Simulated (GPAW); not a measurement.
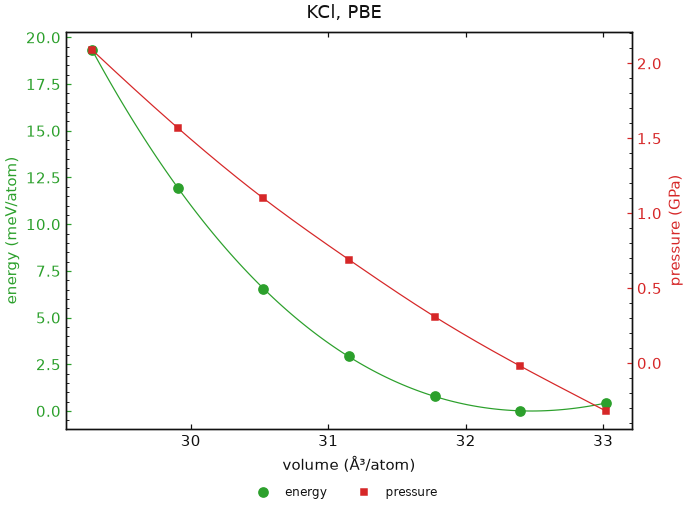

Plotted: energy and pressure against volume for KCl, space group Fm-3m (No. 225).

Cell as given: a = 4.450 Å, b = 4.450 Å, c = 4.450 Å, α = 60.00°, β = 60.00°, γ = 60.00°; 2 atoms.

Method: PAW DFT in plane waves, on a grid or in atomic orbitals, no spin polarisation; energies at scaled volumes of the given cell, shape and fractions fixed, counted from the fit's minimum, third-order Birch-Murnaghan fit (GPAW 26.7.0). Level: PBE.

```json
{"setting": "k mesh", "value": "7×7×7"}
{"setting": "occupations", "value": "Fermi–Dirac"}
{"setting": "smearing width", "value": "0.05 eV"}
{"setting": "potentials", "value": "GPAW PAW data sets (gpaw data 1.2.1)"}
{"setting": "wave cutoff", "value": "600 eV"}
{"setting": "program settings", "value": "basis pw"}
```

Q: What equilibrium volume and bulk modulus follow from the curve?

A: A third-order Birch–Murnaghan fit gives V0 = 32.48 Å³/atom, B0 = 15.7 GPa and B′ = 5.6.

Q: How does the pressure vary with volume?

A: It falls from 2.09 GPa at volume 29.28 Å³/atom to −0.32 GPa at 33.02 Å³/atom, and changes sign near 32.36 Å³/atom.

Run time: the PBE equation of state behind this (2 atoms in its input) needed 73 s of wall time on one thread of Intel Xeon Platinum 8488C (Sapphire Rapids). The host was shared with other jobs, which can slow a run.
